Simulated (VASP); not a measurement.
# Run report: Gd, geometry relaxation (part 1 of 3)

Gd (P6₃/mmc, 2 atoms in the cell), computed with Kohn-Sham DFT of a periodic cell, PBE, DFT+U, VASP PAW PBE potentials, recommended, spin-polarised (VASP 6.6.1).

The structure derives from an entry of the Crystallography Open Database.

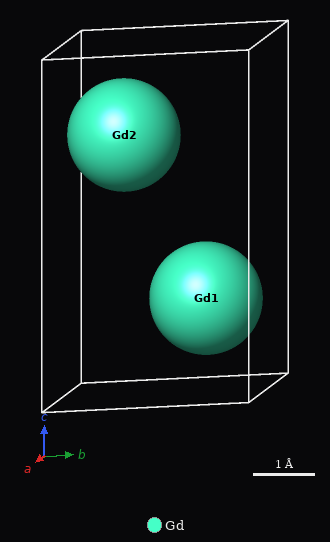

Figure 1. The structure as given in the input (spheres-only view of the cell of the calculation, seen slightly off an axis; atoms are numbered from 1 in the order of the input).

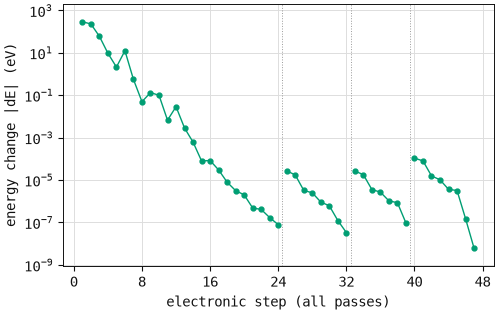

Figure 2. Convergence of the self-consistent field: energy change |dE| against the electronic step. Each stretch between dotted lines is the SCF of one geometry step of a relaxation. The 4 ionic steps take 7 to 24 electronic steps each. The density is held fixed in the first few steps, and dE rises again when its update begins.

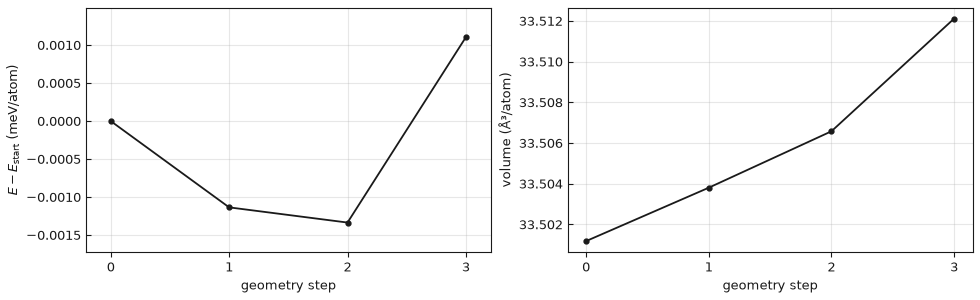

Figure 3. Progress of the relaxation, step by step (steps are counted from 0). The atoms keep their places relative to the cell (all moves are under 0.005 Å). The space group stays P6_3/mmc (No. 194). Over 3 geometry steps the energy rises by next to nothing (0.0 meV per atom). All forces vanish by symmetry, so only the cell relaxes. (Atoms are counted from 1 in the order of the input.)

The input and output of the run follow.

### INCAR
```
SYSTEM = Gd
PREC = Accurate
ENCUT = 520
EDIFF = 1E-7
ISMEAR = 0
SIGMA = 0.1
LREAL = .FALSE.
LASPH = .TRUE.
NELM = 150
ALGO = Normal
ISIF = 3
LWAVE = .FALSE.
LCHARG = .FALSE.
ISPIN = 2
MAGMOM = 7 -7
LORBIT = 11
LMAXMIX = 6
LDAU = .TRUE.
LDAUTYPE = 2
LDAUL = 3
LDAUU = 6
LDAUJ = 0
LDAUPRINT = 1
GGA = PE
IBRION = 2
NSW = 80
EDIFFG = -0.002
```

### KPOINTS
```
Automatic mesh
0
G
  15 15 8
  0 0 0
```

### POSCAR
```
Gd                                      
1.0
    3.6272154052      0.0000000000      0.0000000000
   -1.8136077026      3.1412606877      0.0000000000
    0.0000000000     -0.0000000000      5.8804805888
  Gd            
     2
Direct
     0.3333333300000021    0.6666666699999979    0.2500000000000000
     0.6666666699999979    0.3333333300000021    0.7500000000000000
```

Command:
```bash
cat potpaw_PBE.64/Gd/POTCAR > POTCAR
mpirun -np 1 vasp_std > vasp.out
```

### OSZICAR
```
N       E                     dE             d eps       ncg     rms          rms(c)
DAV:   1     0.290853491711E+03    0.29085E+03   -0.12366E+04 15096   0.793E+03
DAV:   2     0.610047737781E+02   -0.22985E+03   -0.22350E+03 19174   0.542E+02
DAV:   3     0.102686474094E+01   -0.59978E+02   -0.58827E+02 22090   0.354E+02
DAV:   4    -0.849399222474E+01   -0.95209E+01   -0.93231E+01 23596   0.113E+02
DAV:   5    -0.106189544083E+02   -0.21250E+01   -0.21086E+01 23268   0.458E+01    0.541E+01
DAV:   6    -0.231210651489E+02   -0.12502E+02   -0.34553E+01 19320   0.216E+02    0.854E+01
DAV:   7    -0.225661846632E+02    0.55488E+00   -0.58087E+00 20960   0.327E+01    0.733E+01
DAV:   8    -0.225166803242E+02    0.49504E-01   -0.10004E+00 23248   0.131E+01    0.364E+01
DAV:   9    -0.226495257844E+02   -0.13285E+00   -0.11756E+00 16272   0.191E+01    0.185E+01
DAV:  10    -0.227491323238E+02   -0.99607E-01   -0.32115E-01 23240   0.817E+00    0.139E+01
DAV:  11    -0.227424647919E+02    0.66675E-02   -0.36507E-02 18926   0.169E+00    0.167E+01
DAV:  12    -0.227712534373E+02   -0.28789E-01   -0.91422E-02 19736   0.349E+00    0.689E+00
DAV:  13    -0.227740923049E+02   -0.28389E-02   -0.16429E-02 21176   0.958E-01    0.187E+00
DAV:  14    -0.227747057901E+02   -0.61349E-03   -0.39200E-03 17586   0.900E-01    0.120E+00
DAV:  15    -0.227746262349E+02    0.79555E-04   -0.18059E-03 21902   0.570E-01    0.577E-01
DAV:  16    -0.227747095738E+02   -0.83339E-04   -0.79255E-04 21994   0.337E-01    0.139E-01
DAV:  17    -0.227747396729E+02   -0.30099E-04   -0.17947E-04 16674   0.118E-01    0.438E-02
DAV:  18    -0.227747476212E+02   -0.79483E-05   -0.10285E-04 22348   0.127E-01    0.421E-02
DAV:  19    -0.227747507911E+02   -0.31699E-05   -0.28502E-05 17612   0.437E-02    0.324E-02
DAV:  20    -0.227747527979E+02   -0.20068E-05   -0.19015E-05 21214   0.524E-02    0.873E-03
DAV:  21    -0.227747532810E+02   -0.48307E-06   -0.64235E-06 14460   0.198E-02    0.593E-03
DAV:  22    -0.227747536926E+02   -0.41159E-06   -0.45088E-06 15586   0.243E-02    0.393E-03
DAV:  23    -0.227747538625E+02   -0.16989E-06   -0.15675E-06 12562   0.104E-02    0.233E-03
DAV:  24    -0.227747539413E+02   -0.78890E-07   -0.94179E-07 12678   0.120E-02
   1 F= -.22774754E+02 E0= -.22768161E+02  d E =-.227748E+02  mag=    -0.0000
       N       E                     dE             d eps       ncg     rms          rms(c)
DAV:   1    -0.227747810183E+02   -0.27156E-04   -0.11631E-03 19790   0.236E+00    0.137E-01
DAV:   2    -0.227747635871E+02    0.17431E-04   -0.15386E-04 20502   0.394E-01    0.100E-01
DAV:   3    -0.227747603304E+02    0.32567E-05   -0.14615E-05 23088   0.125E-01    0.426E-02
DAV:   4    -0.227747578317E+02    0.24988E-05   -0.37379E-06 20230   0.880E-02    0.266E-02
DAV:   5    -0.227747569111E+02    0.92051E-06   -0.19555E-06 21384   0.490E-02    0.244E-02
DAV:   6    -0.227747562986E+02    0.61250E-06   -0.11184E-06 17658   0.650E-02    0.932E-03
DAV:   7    -0.227747561750E+02    0.12367E-06   -0.30465E-07 10656   0.314E-02    0.425E-03
DAV:   8    -0.227747562086E+02   -0.33585E-07   -0.69961E-07 13712   0.244E-02
   2 F= -.22774756E+02 E0= -.22768163E+02  d E =-.226721E-05  mag=    -0.0000
       N       E                     dE             d eps       ncg     rms          rms(c)
DAV:   1    -0.227747828085E+02   -0.26634E-04   -0.12817E-03 19052   0.249E+00    0.137E-01
DAV:   2    -0.227747648714E+02    0.17937E-04   -0.17954E-04 20404   0.422E-01    0.105E-01
DAV:   3    -0.227747613011E+02    0.35703E-05   -0.17195E-05 23300   0.130E-01    0.474E-02
DAV:   4    -0.227747586073E+02    0.26938E-05   -0.40574E-06 20320   0.875E-02    0.311E-02
DAV:   5    -0.227747575600E+02    0.10473E-05   -0.22358E-06 21496   0.520E-02    0.283E-02
DAV:   6    -0.227747567064E+02    0.85365E-06   -0.14961E-06 18046   0.785E-02    0.102E-02
DAV:   7    -0.227747566120E+02    0.94350E-07   -0.80936E-07 16290   0.388E-02
   3 F= -.22774757E+02 E0= -.22768162E+02  d E =-.267068E-05  mag=     0.0000
       N       E                     dE             d eps       ncg     rms          rms(c)
DAV:   1    -0.227748648780E+02   -0.10817E-03   -0.51930E-03 19670   0.497E+00    0.287E-01
DAV:   2    -0.227747847750E+02    0.80103E-04   -0.67502E-04 20210   0.833E-01    0.211E-01
DAV:   3    -0.227747690466E+02    0.15728E-04   -0.67869E-05 23380   0.265E-01    0.932E-02
DAV:   4    -0.227747587620E+02    0.10285E-04   -0.18225E-05 23640   0.179E-01    0.664E-02
DAV:   5    -0.227747551042E+02    0.36578E-05   -0.69158E-06 21994   0.920E-02    0.547E-02
DAV:   6    -0.227747518898E+02    0.32144E-05   -0.66427E-06 21838   0.162E-01    0.308E-02
DAV:   7    -0.227747517387E+02    0.15107E-06   -0.36326E-06 22576   0.538E-02    0.210E-02
DAV:   8    -0.227747517326E+02    0.61136E-08   -0.53329E-07 11776   0.261E-02
   4 F= -.22774752E+02 E0= -.22768156E+02  d E =0.220873E-05  mag=     0.0000
```

### Parts of OUTCAR
```
SYSTEM = Gd
   PREC = Accurate
   ENCUT = 520
   EDIFF = 1E-7
   ISMEAR = 0
   LREAL = .FALSE.
   LASPH = .TRUE.
   NELM = 150
   ISIF = 3
   ISPIN = 2
   LORBIT = 11
   GGA = PE
   IBRION = 2
   NSW = 80
   EDIFFG = -0.002

 ion  position               nearest neighbor table
   1  0.333  0.667  0.250-
   2  0.667  0.333  0.750-

  LATTYP: Found a hexagonal cell.
 ALAT       =     3.6272154052
 C/A-ratio  =     1.6212107449

  Lattice vectors:

 A1 = (   3.6272154052,   0.0000000000,   0.0000000000)
 A2 = (  -1.8136077026,   3.1412606877,   0.0000000000)
 A3 = (   0.0000000000,   0.0000000000,   5.8804805888)

Analysis of symmetry for initial positions (statically):
=====================================================================
 Subroutine PRICEL returns:
 Original cell was already a primitive cell.

 Routine SETGRP: Setting up the symmetry group for a
 hexagonal supercell.

 Subroutine GETGRP returns: Found 24 space group operations
 (whereof 12 operations were pure point group operations)
 out of a pool of 24 trial point group operations.

The static configuration has the point symmetry D_3d.
 The point group associated with its full space group is D_6h.

Analysis of symmetry for dynamics (positions and initial velocities):
=====================================================================
 Subroutine PRICEL returns:
 Original cell was already a primitive cell.

 Routine SETGRP: Setting up the symmetry group for a
 hexagonal supercell.

 Subroutine GETGRP returns: Found 24 space group operations
 (whereof 12 operations were pure point group operations)
 out of a pool of 24 trial point group operations.

The dynamic configuration has the point symmetry D_3d.
 The point group associated with its full space group is D_6h.

Analysis of structural, dynamic, and magnetic symmetry:
=====================================================================
 Subroutine PRICEL returns:
 Original cell was already a primitive cell.

 Routine SETGRP: Setting up the symmetry group for a
 hexagonal supercell.

 Subroutine GETGRP returns: Found 24 space group operations
 (whereof 12 operations were pure point group operations)
 out of a pool of 24 trial point group operations.

The overall configuration has the point symmetry D_3d.
 The point group associated with its full space group is D_6h.

 Subroutine INISYM returns: Found 24 space group operations
 (whereof 12 operations are pure point group operations),
 and found     1 'primitive' translations

----------------------------------------------------------------------------------------

                                     Primitive cell

  volume of cell :      67.0024

  direct lattice vectors                    reciprocal lattice vectors
     3.627215405  0.000000000  0.000000000     0.275693580  0.159171762  0.000000000
    -1.813607703  3.141260688  0.000000000     0.000000000  0.318343525  0.000000000
     0.000000000  0.000000000  5.880480589     0.000000000  0.000000000  0.170054128

  length of vectors
     3.627215405  3.627215407  5.880480589     0.318343525  0.318343525  0.170054128

  position of ions in fractional coordinates (direct lattice)
     0.333333330  0.666666670  0.250000000
     0.666666670  0.333333330  0.750000000

  ion indices of the primitive-cell ions
   primitive index   ion index
                 1           1
                 2           2

----------------------------------------------------------------------------------------

 KPOINTS: Automatic mesh

Automatic generation of k-mesh.
 Grid dimensions read from file:
 generate k-points for:   15   15    8

 Generating k-lattice:

  Cartesian coordinates                     Fractional coordinates (reciprocal lattice)
     0.018379572  0.010611451  0.000000000     0.066666667 -0.000000000  0.000000000
     0.000000000  0.021222902  0.000000000     0.000000000  0.066666667  0.000000000
     0.000000000  0.000000000  0.021256766     0.000000000  0.000000000  0.125000000

  Length of vectors
     0.021222902  0.021222902  0.021256766

  Shift w.r.t. Gamma in fractional coordinates (k-lattice)
     0.000000000  0.000000000  0.000000000

 Subroutine IBZKPT returns following result:
 ===========================================

 Found    135 irreducible k-points:

 Following reciprocal coordinates:
            Coordinates               Weight
  0.000000  0.000000  0.000000      1.000000
  0.066667  0.000000  0.000000      6.000000
  0.133333  0.000000  0.000000      6.000000
  0.200000 -0.000000  0.000000      6.000000
  0.266667  0.000000  0.000000      6.000000
  0.333333 -0.000000  0.000000      6.000000
  0.400000  0.000000  0.000000      6.000000
  0.466667  0.000000  0.000000      6.000000
  0.066667  0.066667  0.000000      6.000000
  0.133333  0.066667  0.000000     12.000000
  0.200000  0.066667  0.000000     12.000000
  0.266667  0.066667  0.000000     12.000000
  0.333333  0.066667  0.000000     12.000000
  0.400000  0.066667  0.000000     12.000000
  0.466667  0.066667  0.000000      6.000000
  0.133333  0.133333  0.000000      6.000000
  0.200000  0.133333  0.000000     12.000000
  0.266667  0.133333  0.000000     12.000000
  0.333333  0.133333  0.000000     12.000000
  0.400000  0.133333  0.000000     12.000000
  0.200000  0.200000  0.000000      6.000000
  0.266667  0.200000  0.000000     12.000000
  0.333333  0.200000  0.000000     12.000000
  0.400000  0.200000  0.000000      6.000000
 [... further k-points ...]
   k-points           NKPTS =    135   k-points in BZ     NKDIM =    135   number of bands    NBANDS=     22
   number of dos      NEDOS =    301   number of ions     NIONS =      2
   total plane-waves  NPLWV =  37632
   dimension x,y,z NGX =    28 NGY =   28 NGZ =   48
   dimension x,y,z NGXF=    56 NGYF=   56 NGZF=   96
   ions per type =               2
   NGX,Y,Z   is equivalent  to a cutoff of  12.83, 12.83, 13.57 a.u.
   NGXF,Y,Z  is equivalent  to a cutoff of  25.67, 25.67, 27.14 a.u.
 SYSTEM =  Gd
   PREC   = accura    normal or accurate (medium, high low for compatibility)
   ISTART =      0    job   : 0-new  1-cont  2-samecut
   ICHARG =      2    charge: 1-file 2-atom 10-const
   ISPIN  =      2    spin polarized calculation?
   LNONCOLLINEAR =      F non collinear calculations
   LSORBIT =      F    spin-orbit coupling
   LASPH  =      T    aspherical Exc in radial PAW
   ENCUT  =  520.0 eV  38.22 Ry    6.18 a.u.   6.74  6.74 10.93*2*pi/ulx,y,z
   NELM   =    150;   NELMIN=  2; NELMDL= -5     # of ELM steps
   EDIFF  = 0.1E-06   stopping-criterion for ELM
   LREAL  =      F    real-space projection
   EDIFFG = -.2E-02   stopping-criterion for IOM
   NSW    =     80    number of steps for IOM
   IBRION =      2    ionic relax: 0-MD 1-quasi-New 2-CG
   NFREE  =      1    steps in history (QN), initial steepest desc. (CG)
   ISIF   =      3    stress and relaxation
   ISYM   =      2    0-nonsym 1-usesym 2-fastsym
   POTIM  = 0.5000    time-step for ionic-motion
   TEBEG  =    0.0;   TEEND  =   0.0 temperature during run
   PSTRESS=    0.0 pullay stress
   NELECT =      36.0000    total number of electrons
   NUPDOWN=      -1.0000    fix difference up-down
   EMIN   =  10.00;   EMAX   =-10.00  energy-range for DOS
   EFERMI =   0.00;   METHOD = LEGACY
   ISMEAR =     0;   SIGMA  =   0.10  broadening in eV -4-tet -1-fermi 0-gaus
   EFERMI_NEDOS =   21; number of points for ismear=-14 and -15
   IALGO  =     38    algorithm
   IMIX   =      4    mixing-type and parameters
     AMIX     =   0.40;   BMIX     =  1.00
     AMIX_MAG =   1.60;   BMIX_MAG =  1.00
  volume/ion in A,a.u.               =      33.50       226.08
  Fermi-wavevector in a.u.,A,eV,Ry     =   1.330901  2.515037 24.099950  1.771296
  Thomas-Fermi vector in A             =   2.459952
   LORBIT       =     11    0 simple, 1 ext, 2 COOP (PROOUT), +10 PAW based schemes
 LDA+U is selected, type is set to LDAUTYPE =  2
   angular momentum for each species LDAUL =     3
   U (eV)           for each species LDAUU =   6.0
   J (eV)           for each species LDAUJ =   0.0
   GGA     = PE    functional components
   LHFCALC =     F    Hartree Fock is set to
   AEXX    =    0.0000 exact exchange contribution
   IVDW    =     0    specifies the selected vdW correction
   LEPSILON=     F    determine dielectric tensor
   LRPA    =     F    only Hartree local field effects (RPA)
 conjugate gradient relaxation of ions
 spin polarized calculation
 Gauss-broadening in eV      SIGMA  =   0.10
  energy-cutoff  :      520.00
  volume of cell :       67.00
 maximum number of plane-waves:      1824
 NGX is ok and might be reduce to    28
   NGX = 13   NGY = 13   NGZ = 21
```

Time and hardware: the PBE+U cell relaxation behind this (2 atoms in its input) took 11 min of wall time on one MPI rank of Intel Xeon 6975P-C (Granite Rapids). The host was shared with other jobs, which can slow a run.
